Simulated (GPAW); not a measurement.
# Electron bands of P

A single layer of P with a rectangular cell, 2.1 Å from its lowest to its highest nuclei; a = 4.632 Å and b = 3.284 Å in the plane. These bands were taken from an LDA calculation by GPAW (a plane-wave cutoff of 450 eV). Dots are the computed points. Zero is the top of the valence band.

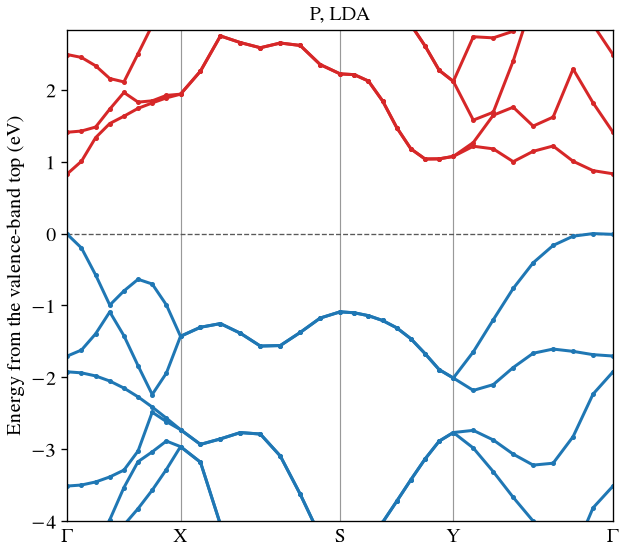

## Read from the plot

1. Where on the path does the valence band peak?
2. Where is the bottom of the conduction band?
3. Is the gap on this path direct, and how large is it?

## Answers

1. Between Γ and Y (about 13 % of the way from Γ).
2. At Γ.
3. Indirect, 0.83 eV; the smallest vertical gap is 0.84 eV.

LDA as a rule gives too small a gap, so the measured one is probably larger.

The underlying crystal structure is not the ambient form of P, or its cell was measured under non-ambient conditions.

Measured cost of this study's runs, whether or not they are used above (GPAW, LDA, P, 4 atoms, cutoff 450 eV), all on 4 MPI ranks of Arm Neoverse V2, shared host:

| run | k-mesh | wall time |
| --- | --- | --- |
| SCF | 8×10×1 | 14 s |
| bands | – | 13 s |

Each time is that of one step. Some steps read the files of earlier runs, which need not all be listed here.
